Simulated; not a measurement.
Molecular dynamics of Si2H5O3F (part 1 of 2)

The run: molecular dynamics of Si2H5O3F. Method and program: RKS r2SCAN-d3bj/def2-SVP.

The geometry comes from this level: PBE0-D4/def2-TZVP. Figures and captions count atoms from 1; the log counts them from 0 in places.

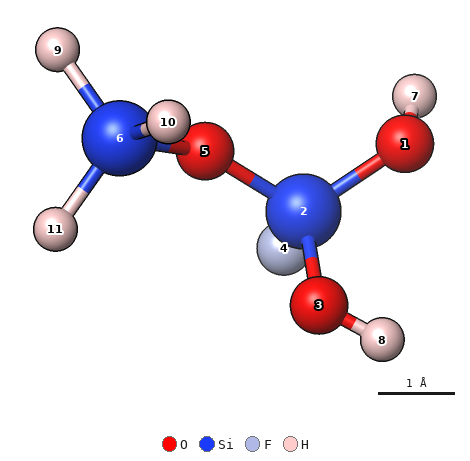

Figure 1. The input geometry (ball-and-stick view, seen at a tilt; atoms are numbered from 1 in the order of the input). Bond lengths as drawn: F–Si 1.59 Å, H–O 0.96 Å, H–Si 1.48 Å and O–Si 1.61 to 1.64 Å.

## Key numbers

| quantity | value |
| --- | --- |
| outcome | finished |
| mean temperature over the second half | 653 K |
| trajectory | 30 steps, 30 fs |
| ensemble | nve |
| temperature in the input | 1500 K |
| time step | 1 fs |
| potential energy (last step) | −24682.7054 eV |
| mean-field energy (last step) | −24682.6417 eV |
| dispersion energy (last step) | −0.0637 eV |
| SCF solution under orbital rotations (last step) | stable |
| largest force (length of the vector) (last step) | 3.206 eV/Å |
| dipole moment (last step) | 0.59 D |
| hardware | 4 threads of Arm Neoverse V1, 23 GiB of memory available, shared host |
| wall time | 82 s (CPU time 5.2 min) |
| peak memory | 0.48 GiB |

The program warns: the dispersion correction has no parameters fitted for this combination and takes those fitted for r2SCAN with other terms. So short a trajectory is not equilibrated.

## Input
```yaml
crystal:
  periodic: [false, false, false]
  atoms:
    - {symbol: O, position_ang: [-0.061734, -0.240347, 2.278161]}
    - {symbol: Si, position_ang: [-0.032579, -0.801166, 0.755342]}
    - {symbol: O, position_ang: [-1.553954, -1.045396, 0.260168]}
    - {symbol: F, position_ang: [0.804821, -2.150192, 0.745680]}
    - {symbol: O, position_ang: [0.678304, 0.194842, -0.284222]}
    - {symbol: Si, position_ang: [0.454418, 1.197438, -1.564136]}
    - {symbol: H, position_ang: [0.746326, -0.268734, 2.791491]}
    - {symbol: H, position_ang: [-2.173631, -1.443895, 0.871919]}
    - {symbol: H, position_ang: [1.744554, 1.879700, -1.825638]}
    - {symbol: H, position_ang: [-0.589744, 2.204430, -1.249684]}
    - {symbol: H, position_ang: [0.048719, 0.416221, -2.758582]}
basis:
  gaussian: {orbitals: def2-SVP}
hamiltonian: {xc: {name: r2SCAN}, dispersion: d3bj}
md: {timestep: 1 fs, n_steps: 30, ensemble: nve, temperature: 1500, initial_velocities: maxwell_boltzmann, seed: 713}
```

Run as:
```bash
dft run in.yaml --threads 4 --pin off --events-out ev --progress --plain --max-ram 10444MiB
```

## Output
```
Warning: the engine holds no damping parameters fitted to this dispersion correction and functional, so the run takes those fitted to r2scan beside the three-body term, which d3bj leaves out (hamiltonian.dispersion, under Limitations)
Functional definition: r2SCAN
  name "r2SCAN"
  cite "Furness, Kaplan, Ning, Perdew & Sun, J. Phys. Chem. Lett. 11, 8208 (2020) doi:10.1021/acs.jpclett.0c02405"
  cite "Furness, Kaplan, Ning, Perdew & Sun, J. Phys. Chem. Lett. 11, 9248 (2020) doi:10.1021/acs.jpclett.0c03077"
  parent r2scan
  parameter k0 = 0.174
  parameter k1 = 0.065
  parameter a1 = 4.9479
  exchange = r2scan_x(k0 = k0, k1 = k1, a1 = a1)
  correlation = r2scan_c
1259 factors; their error is unknown
mean field evaluation 1: about -24671.8061 eV, gradient 8.5e1 eV
mean field evaluation 2: about -24652.0947 eV, gradient 1.3e2 eV
mean field evaluation 4: about -24683.6907 eV, gradient 6.9e0 eV
mean field evaluation 8: about -24683.6873 eV, gradient 1.2e-1 eV
mean field evaluation 16: about -24683.6873 eV, gradient 2.1e-5 eV
mean field -24683.68731665 eV, -907.1087776826 hartree, gradient 2.1e-5 eV, S^2 0.000000; 0 other end points of the search recorded, 0 dependent functions left out
the calculation of the forces begins
reference -24683.68732772 eV, -907.1087780896 hartree; 33, 33 occupied and 84, 84 virtual orbitals, 1259 factors
md step     0: t =     0.00 fs  T =  1500.0 K  F+E_penalty+E_count = -24683.75288194 eV  E_kin = 1.745010 eV  conserved = -24682.00787195 eV  (27 SCF iters)
these checks for a lower state are left out or cut short: starts, cluster_reference, orbital_swaps, neighbouring_geometries, increment
1259 factors; their error is unknown
mean field -24683.57293072 eV, -907.1045740772 hartree, gradient 1.1e-5 eV, S^2 0.000000; 0 other end points of the search recorded, 0 dependent functions left out
the calculation of the forces begins
reference -24683.57294181 eV, -907.1045744848 hartree; 33, 33 occupied and 84, 84 virtual orbitals, 1259 factors
md step     1: t =     1.00 fs  T =  1411.5 K  F+E_penalty+E_count = -24683.63849919 eV  E_kin = 1.642091 eV  conserved = -24681.99640785 eV  (28 SCF iters, 3 dispersion substeps)
[... from here on the SCF iterations and repeated set-up lines of each step are left out, up to the last step ...]
md step     2: t =     2.00 fs  T =  1222.0 K  F+E_penalty+E_count = -24683.40632610 eV  E_kin = 1.421546 eV  conserved = -24681.98478025 eV  (30 SCF iters, 3 dispersion substeps)
md step     3: t =     3.00 fs  T =  1072.0 K  F+E_penalty+E_count = -24683.23037659 eV  E_kin = 1.247059 eV  conserved = -24681.98331731 eV  (30 SCF iters, 3 dispersion substeps)
md step     4: t =     4.00 fs  T =   988.3 K  F+E_penalty+E_count = -24683.13900420 eV  E_kin = 1.149722 eV  conserved = -24681.98928194 eV  (30 SCF iters, 3 dispersion substeps)
md step     5: t =     5.00 fs  T =   904.0 K  F+E_penalty+E_count = -24683.04628949 eV  E_kin = 1.051691 eV  conserved = -24681.99459862 eV  (30 SCF iters, 3 dispersion substeps)
md step     6: t =     6.00 fs  T =   784.7 K  F+E_penalty+E_count = -24682.89670456 eV  E_kin = 0.912902 eV  conserved = -24681.98380293 eV  (30 SCF iters, 3 dispersion substeps)
md step     7: t =     7.00 fs  T =   737.5 K  F+E_penalty+E_count = -24682.83930668 eV  E_kin = 0.857978 eV  conserved = -24681.98132866 eV  (30 SCF iters, 3 dispersion substeps)
md step     8: t =     8.00 fs  T =   771.1 K  F+E_penalty+E_count = -24682.89465548 eV  E_kin = 0.896995 eV  conserved = -24681.99766048 eV  (30 SCF iters, 3 dispersion substeps)
md step     9: t =     9.00 fs  T =   734.4 K  F+E_penalty+E_count = -24682.84931686 eV  E_kin = 0.854338 eV  conserved = -24681.99497853 eV  (30 SCF iters, 3 dispersion substeps)
md step    10: t =    10.00 fs  T =   635.3 K  F+E_penalty+E_count = -24682.72314168 eV  E_kin = 0.739020 eV  conserved = -24681.98412143 eV  (30 SCF iters, 3 dispersion substeps)
md step    11: t =    11.00 fs  T =   598.6 K  F+E_penalty+E_count = -24682.67652296 eV  E_kin = 0.696371 eV  conserved = -24681.98015220 eV  (30 SCF iters, 3 dispersion substeps)
md step    12: t =    12.00 fs  T =   680.7 K  F+E_penalty+E_count = -24682.77658198 eV  E_kin = 0.791938 eV  conserved = -24681.98464409 eV  (30 SCF iters, 3 dispersion substeps)
md step    13: t =    13.00 fs  T =   823.8 K  F+E_penalty+E_count = -24682.95314561 eV  E_kin = 0.958392 eV  conserved = -24681.99475356 eV  (30 SCF iters, 3 dispersion substeps)
md step    14: t =    14.00 fs  T =   924.2 K  F+E_penalty+E_count = -24683.06969984 eV  E_kin = 1.075216 eV  conserved = -24681.99448374 eV  (30 SCF iters, 3 dispersion substeps)
md step    15: t =    15.00 fs  T =   990.8 K  F+E_penalty+E_count = -24683.14030604 eV  E_kin = 1.152685 eV  conserved = -24681.98762123 eV  (30 SCF iters, 3 dispersion substeps)
md step    16: t =    16.00 fs  T =  1060.0 K  F+E_penalty+E_count = -24683.23319570 eV  E_kin = 1.233164 eV  conserved = -24682.00003140 eV  (29 SCF iters, 3 dispersion substeps)
md step    17: t =    17.00 fs  T =  1023.9 K  F+E_penalty+E_count = -24683.19041203 eV  E_kin = 1.191089 eV  conserved = -24681.99932342 eV  (30 SCF iters, 3 dispersion substeps)
md step    18: t =    18.00 fs  T =   873.6 K  F+E_penalty+E_count = -24683.00247970 eV  E_kin = 1.016351 eV  conserved = -24681.98612896 eV  (29 SCF iters, 3 dispersion substeps)
md step    19: t =    19.00 fs  T =   746.9 K  F+E_penalty+E_count = -24682.84892641 eV  E_kin = 0.868936 eV  conserved = -24681.97999076 eV  (30 SCF iters, 3 dispersion substeps)
md step    20: t =    20.00 fs  T =   718.1 K  F+E_penalty+E_count = -24682.82126150 eV  E_kin = 0.835384 eV  conserved = -24681.98587751 eV  (29 SCF iters, 3 dispersion substeps)
md step    21: t =    21.00 fs  T =   724.3 K  F+E_penalty+E_count = -24682.83719520 eV  E_kin = 0.842609 eV  conserved = -24681.99458615 eV  (30 SCF iters, 3 dispersion substeps)
md step    22: t =    22.00 fs  T =   667.2 K  F+E_penalty+E_count = -24682.77123572 eV  E_kin = 0.776222 eV  conserved = -24681.99501388 eV  (31 SCF iters, 3 dispersion substeps)
md step    23: t =    23.00 fs  T =   560.7 K  F+E_penalty+E_count = -24682.63469238 eV  E_kin = 0.652321 eV  conserved = -24681.98237089 eV  (30 SCF iters, 3 dispersion substeps)
md step    24: t =    24.00 fs  T =   523.0 K  F+E_penalty+E_count = -24682.59533646 eV  E_kin = 0.608440 eV  conserved = -24681.98689669 eV  (30 SCF iters, 3 dispersion substeps)
md step    25: t =    25.00 fs  T =   511.2 K  F+E_penalty+E_count = -24682.59474279 eV  E_kin = 0.594645 eV  conserved = -24682.00009762 eV  (30 SCF iters, 3 dispersion substeps)
md step    26: t =    26.00 fs  T =   401.0 K  F+E_penalty+E_count = -24682.45808605 eV  E_kin = 0.466506 eV  conserved = -24681.99157966 eV  (30 SCF iters, 3 dispersion substeps)
md step    27: t =    27.00 fs  T =   275.9 K  F+E_penalty+E_count = -24682.29751689 eV  E_kin = 0.320954 eV  conserved = -24681.97656315 eV  (30 SCF iters, 3 dispersion substeps)
md step    28: t =    28.00 fs  T =   298.7 K  F+E_penalty+E_count = -24682.32525126 eV  E_kin = 0.347542 eV  conserved = -24681.97770899 eV  (30 SCF iters, 3 dispersion substeps)
md step    29: t =    29.00 fs  T =   462.1 K  F+E_penalty+E_count = -24682.52918472 eV  E_kin = 0.537524 eV  conserved = -24681.99166120 eV  (30 SCF iters, 3 dispersion substeps)
these checks for a lower state are left out or cut short: starts, cluster_reference, orbital_swaps, neighbouring_geometries, increment
1259 factors; their error is unknown
mean field -24682.64165956 eV, -907.0703504933 hartree, gradient 1.0e-5 eV, S^2 0.000000; 0 other end points of the search recorded, 0 dependent functions left out
the calculation of the forces begins
reference -24682.64167093 eV, -907.0703509111 hartree; 33, 33 occupied and 84, 84 virtual orbitals, 1259 factors
1259 factors; their error is unknown
mean field evaluation 256: about -24682.7244 eV, gradient 1.6e-1 eV
mean field -24682.64165956 eV, -907.0703504933 hartree, gradient 1.0e-5 eV, S^2 0.000000; 1 other end points of the search recorded, 0 dependent functions left out
the calculation of the forces begins
reference -24682.64167093 eV, -907.0703509111 hartree; 33, 33 occupied and 84, 84 virtual orbitals, 1259 factors
md step    30: t =    30.00 fs  T =   604.8 K  F+E_penalty+E_count = -24682.70540247 eV  E_kin = 0.703535 eV  conserved = -24682.00186767 eV  (29 SCF iters, 3 dispersion substeps)
```

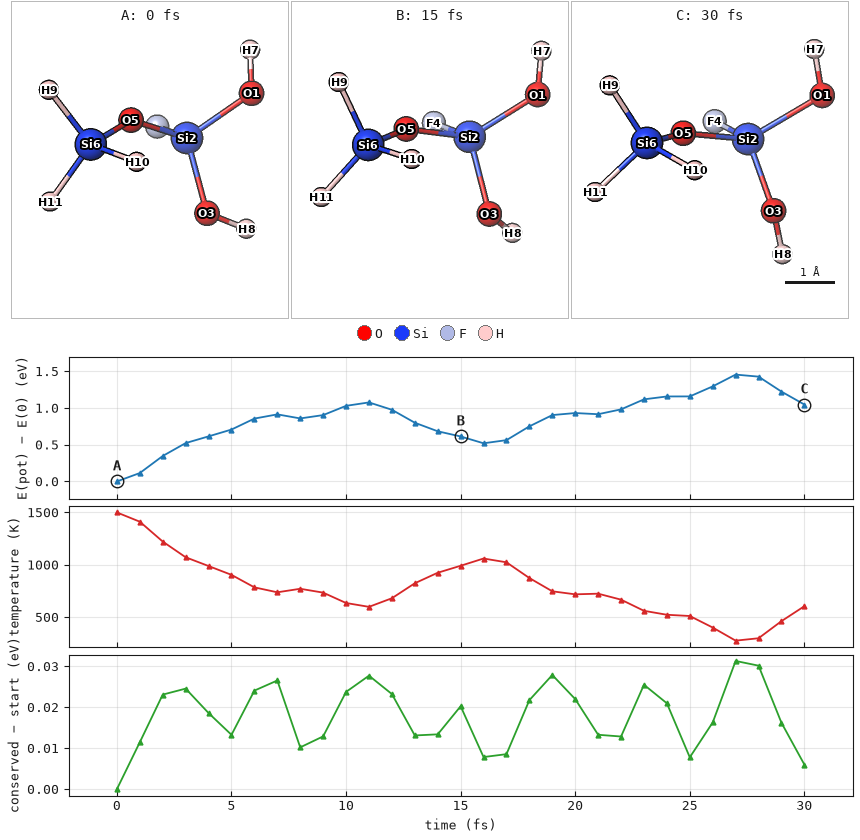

Figure 2. Frames of the molecular dynamics (ball-and-stick, seen at a tilt) above the curves, on which the letters mark them. The trajectory kept here has 31 frames over 30 fs. The temperature starts at 1500 K, ranges from 276 to 1500 K and averages 653 K over the second half. The potential energy ends 1.047 eV above its first value. The conserved quantity stays within 0.031 eV. After an unweighted best fit of the last frame on the first, the root-mean-square displacement is 0.30 Å, and H11 has moved furthest (0.49 Å).

```
Total energy: -24682.70541384 eV, -907.0726934201 hartree
Atom 0 at    -0.165231    -0.365092     2.489822 Å, force     1.060469     0.086281    -3.023948 eV/Å
Atom 1 at    -0.041133    -0.823378     0.784265 Å, force    -0.171231     1.032353     1.008102 eV/Å
Atom 2 at    -1.591429    -0.932514     0.393176 Å, force    -1.457446    -0.864625    -0.391340 eV/Å
Atom 3 at     0.939094    -2.098790     0.774659 Å, force    -0.196952    -0.258967     0.068908 eV/Å
Atom 4 at     0.573808     0.040967    -0.531244 Å, force     0.295227    -0.697783     1.834214 eV/Å
Atom 5 at     0.513785     1.257332    -1.632157 Å, force    -0.113541    -0.070629    -0.614050 eV/Å
Atom 6 at     0.669896     0.025674     2.804828 Å, force    -0.248062    -0.218361     0.065396 eV/Å
Atom 7 at    -2.336404    -1.529002     0.190447 Å, force     1.075368     0.436562     0.368084 eV/Å
Atom 8 at     1.802907     1.946121    -1.783775 Å, force     0.320795     0.387238     0.520651 eV/Å
Atom 9 at    -0.675949     2.021667    -1.338387 Å, force    -0.492795     0.966737     0.450723 eV/Å
Atom 10 at     0.265342     0.935144    -3.050326 Å, force    -0.071832    -0.798805    -0.286740 eV/Å
Dipole moment:    -0.106626     0.061046     0.012610 e Å
```

## Trajectory as extended XYZ (Å, eV, eV/Å), 31 frames, from step=0 to step=30
```
11
Properties=species:S:1:pos:R:3:forces:R:3 step=0 time_fs=0.0 energy=-24683.75288 temperature=1500.0
O    -0.0617   -0.2403    2.2782   -0.2503   0.2289   0.5012
Si   -0.0326   -0.8012    0.7553   -0.3330   0.1975   0.2013
O    -1.5540   -1.0454    0.2602   -0.4438   0.0376  -0.4116
F     0.8048   -2.1502    0.7457    0.5869  -0.9452  -0.0010
O     0.6783    0.1948   -0.2842    0.4817   0.1076  -0.0012
Si    0.4544    1.1974   -1.5641   -0.0389   0.3365  -0.4466
H     0.7463   -0.2687    2.7915    0.2456   0.0035   0.1620
H    -2.1736   -1.4439    0.8719   -0.1911  -0.1132   0.1776
H     1.7446    1.8797   -1.8256    0.0851   0.0803  -0.0544
H    -0.5897    2.2044   -1.2497   -0.1003   0.1106   0.0038
H     0.0487    0.4162   -2.7586   -0.0419  -0.0442  -0.1310
11
Properties=species:S:1:pos:R:3:forces:R:3 step=1 time_fs=1.0 energy=-24683.63850 temperature=1411.5
O    -0.0673   -0.2498    2.2751    1.4104   0.4795   2.2756
Si   -0.0319   -0.7983    0.7666   -0.3482  -0.1665  -0.5966
O    -1.5592   -1.0354    0.2578    0.3249   0.3986  -0.7588
F     0.8124   -2.1483    0.7442    0.4653  -0.8657   0.0514
O     0.6723    0.1782   -0.2906    0.4950   0.5162  -0.3090
Si    0.4567    1.2018   -1.5725   -1.2656   0.1823   0.3878
H     0.7674   -0.2470    2.8283   -1.4806  -0.0273  -1.0514
H    -2.1256   -1.4697    0.8735   -0.8529  -0.5454   0.7204
H     1.7151    1.8750   -1.7665    0.8343   0.4517  -0.3117
H    -0.6012    2.2669   -1.2179    0.4565  -0.5957  -0.3024
H     0.0613    0.3814   -2.7512   -0.0388   0.1723  -0.1053
11
Properties=species:S:1:pos:R:3:forces:R:3 step=2 time_fs=2.0 energy=-24683.40633 temperature=1222.0
O    -0.0720   -0.2590    2.2734    2.1446   0.7939   3.4503
Si   -0.0313   -0.7956    0.7776   -0.3516  -0.5139  -1.4044
O    -1.5642   -1.0251    0.2549    0.4635   0.3463  -0.5136
F     0.8203   -2.1468    0.7427    0.3331  -0.7653   0.1102
O     0.6665    0.1618   -0.2971    0.5077   0.8915  -0.5737
Si    0.4585    1.2063   -1.5808   -2.1718  -0.0972   1.0500
H     0.7744   -0.2255    2.8550   -2.2586  -0.1340  -1.6655
H    -2.0857   -1.5007    0.8820   -0.9009  -0.5766   0.6596
H     1.6936    1.8745   -1.7103    1.4654   0.7681  -0.4893
H    -0.6083    2.3237   -1.1890    0.7910  -1.0975  -0.5470
H     0.0735    0.3482   -2.7449   -0.0222   0.3847  -0.0765
11
Properties=species:S:1:pos:R:3:forces:R:3 step=3 time_fs=3.0 energy=-24683.23038 temperature=1072.0
O    -0.0754   -0.2677    2.2738    2.0698   1.0538   3.9571
Si   -0.0308   -0.7930    0.7881   -0.3640  -0.8241  -2.1618
O    -1.5689   -1.0146    0.2518    0.1281  -0.2063   0.3099
F     0.8283   -2.1457    0.7413    0.1940  -0.6476   0.1749
O     0.6611    0.1459   -0.3040    0.5157   1.2203  -0.7811
Si    0.4596    1.2107   -1.5887   -2.5368  -0.3124   1.5347
H     0.7597   -0.2054    2.8658   -2.1928  -0.2176  -1.6731
H    -2.0544   -1.5372    0.8968   -0.4805  -0.1115   0.0026
H     1.6861    1.8815   -1.6588    1.7226   0.8856  -0.5788
H    -0.6079    2.3700   -1.1653    0.9451  -1.4136  -0.7241
H     0.0854    0.3187   -2.7392   -0.0012   0.5733  -0.0602
11
Properties=species:S:1:pos:R:3:forces:R:3 step=4 time_fs=4.0 energy=-24683.13900 temperature=988.3
O    -0.0776   -0.2758    2.2766    1.1844   1.1595   3.6895
Si   -0.0304   -0.7907    0.7979   -0.3907  -1.0771  -2.8199
O    -1.5736   -1.0043    0.2488   -0.2110  -0.9245   1.2295
F     0.8364   -2.1450    0.7400    0.0503  -0.5172   0.2433
O     0.6559    0.1308   -0.3114    0.5146   1.4937  -0.9230
Si    0.4598    1.2150   -1.5961   -2.2904  -0.3345   1.8968
H     0.7241   -0.1872    2.8606   -1.2818  -0.1935  -1.0228
H    -2.0277   -1.5748    0.9116   -0.0523   0.5204  -0.7646
H     1.6951    1.8969   -1.6128    1.4936   0.7342  -0.6215
H    -0.5984    2.4027   -1.1486    0.9684  -1.5828  -0.8400
H     0.0974    0.2947   -2.7342    0.0151   0.7216  -0.0673
11
Properties=species:S:1:pos:R:3:forces:R:3 step=5 time_fs=5.0 energy=-24683.04629 temperature=904.0
O    -0.0790   -0.2832    2.2816   -0.6034   1.0069   2.5291
Si   -0.0302   -0.7887    0.8068   -0.4137  -1.2581  -3.3511
O    -1.5784   -0.9944    0.2466   -0.2967  -1.4685   1.8666
F     0.8445   -2.1445    0.7388   -0.0961  -0.3807   0.3109
O     0.6511    0.1166   -0.3193    0.5022   1.7096  -1.0002
Si    0.4592    1.2192   -1.6028   -1.5907  -0.1961   2.1978
H     0.6761   -0.1710    2.8456    0.5507   0.0378   0.3750
H    -2.0016   -1.6074    0.9191    0.1245   0.9785  -1.2576
H     1.7185    1.9193   -1.5728    0.9109   0.3819  -0.6670
H    -0.5796    2.4203   -1.1399    0.8919  -1.6305  -0.9004
H     0.1095    0.2776   -2.7298    0.0205   0.8191  -0.1031
11
Properties=species:S:1:pos:R:3:forces:R:3 step=6 time_fs=6.0 energy=-24682.89670 temperature=784.7
O    -0.0808   -0.2900    2.2882   -2.6419   0.6237   0.9933
Si   -0.0301   -0.7872    0.8144   -0.3997  -1.3633  -3.7535
O    -1.5834   -0.9855    0.2455   -0.1157  -1.6837   2.1033
F     0.8526   -2.1442    0.7377   -0.2409  -0.2474   0.3714
O     0.6466    0.1035   -0.3279    0.4797   1.8720  -1.0233
Si    0.4581    1.2234   -1.6088   -0.6942  -0.0369   2.4564
H     0.6335   -0.1544    2.8342    2.6250   0.4571   2.0132
H    -1.9742   -1.6307    0.9146    0.0259   1.1050  -1.3582
H     1.7505    1.9454   -1.5392    0.2259  -0.0306  -0.7303
H    -0.5523    2.4223   -1.1398    0.7233  -1.5578  -0.9040
H     0.1218    0.2683   -2.7263    0.0126   0.8621  -0.1685
11
Properties=species:S:1:pos:R:3:forces:R:3 step=7 time_fs=7.0 energy=-24682.83931 temperature=737.5
O    -0.0842   -0.2964    2.2953   -2.9759   0.4572   0.7095
Si   -0.0302   -0.7862    0.8208   -0.3227  -1.4000  -4.0425
O    -1.5884   -0.9776    0.2457    0.2690  -1.5142   1.9340
F     0.8606   -2.1440    0.7369   -0.3775  -0.1272   0.4181
O     0.6423    0.0914   -0.3370    0.4499   1.9872  -1.0078
Si    0.4567    1.2275   -1.6139    0.2196  -0.0016   2.6484
H     0.6159   -0.1334    2.8421    2.9592   0.6323   2.3060
H    -1.9466   -1.6434    0.8971   -0.2953   0.8425  -1.0688
H     1.7847    1.9712   -1.5126   -0.3680  -0.3903  -0.7965
H    -0.5180    2.4093   -1.1484    0.4485  -1.3390  -0.8402
H     0.1343    0.2673   -2.7245   -0.0068   0.8530  -0.2602
11
Properties=species:S:1:pos:R:3:forces:R:3 step=8 time_fs=8.0 energy=-24682.89466 temperature=771.1
O    -0.0894   -0.3025    2.3028   -1.2236   0.8415   2.0870
Si   -0.0304   -0.7856    0.8258   -0.1894  -1.3758  -4.2119
O    -1.5933   -0.9706    0.2470    0.7799  -0.9605   1.4155
F     0.8683   -2.1439    0.7362   -0.5012  -0.0232   0.4493
O     0.6384    0.0806   -0.3468    0.4135   2.0595  -0.9614
Si    0.4554    1.2316   -1.6181    1.1027  -0.1917   2.7302
H     0.6267   -0.1064    2.8720    1.1710   0.2312   0.8545
H    -1.9218   -1.6480    0.8693   -0.7615   0.1973  -0.4565
H     1.8154    1.9932   -1.4936   -0.7946  -0.6496  -0.8464
H    -0.4795    2.3836   -1.1651    0.0367  -0.9277  -0.6902
H     0.1466    0.2744   -2.7252   -0.0336   0.7989  -0.3703
```
